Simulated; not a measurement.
# Neighbours in InP, shell by shell

InP (space group P6₃mc, No. 186), a = 4.111 Å and c = 6.754 Å. Cell and atoms were relaxed with LDA.

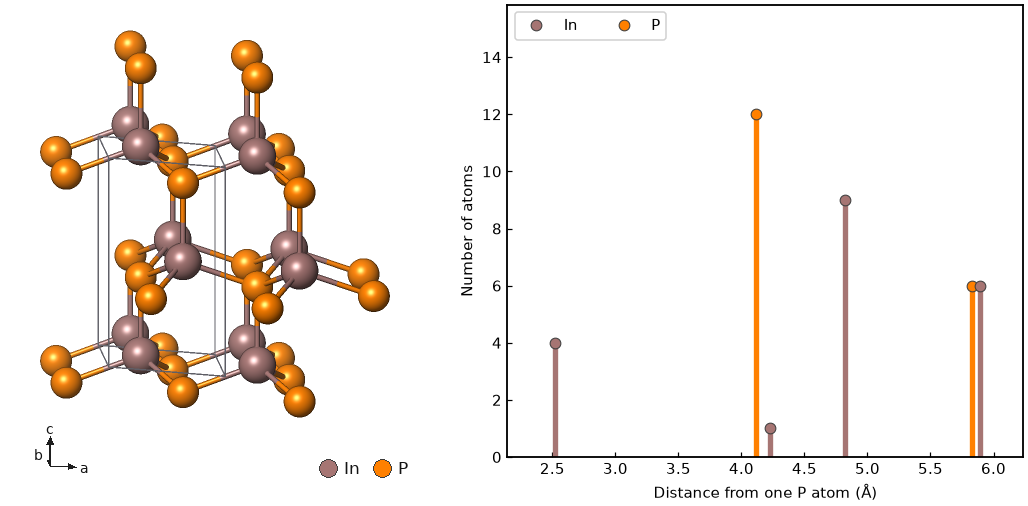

Counting outward from one P, the atoms come in shells: 4 In at 2.52 Å, 12 P at 4.12 Å, 1 In at 4.23 Å and 9 In at 4.82 Å. A pair distribution function has its peaks at these distances, each broadened by the atoms' motion. The nearest other P atoms lie 4.12 Å away, 1.63 times as far as the first shell.

```
distance (Å)  element  atoms
       2.523       In      4
       4.119        P     12
       4.226       In      1
       4.825       In      9
       5.826        P      6
       5.895       In      6
```

Cost of the run (cell relaxation, LDA, InP, 4 atoms, k-mesh 9×9×6, cutoff 420 eV): 7.6 s of wall time on 8 threads of Arm Neoverse V2, shared host.
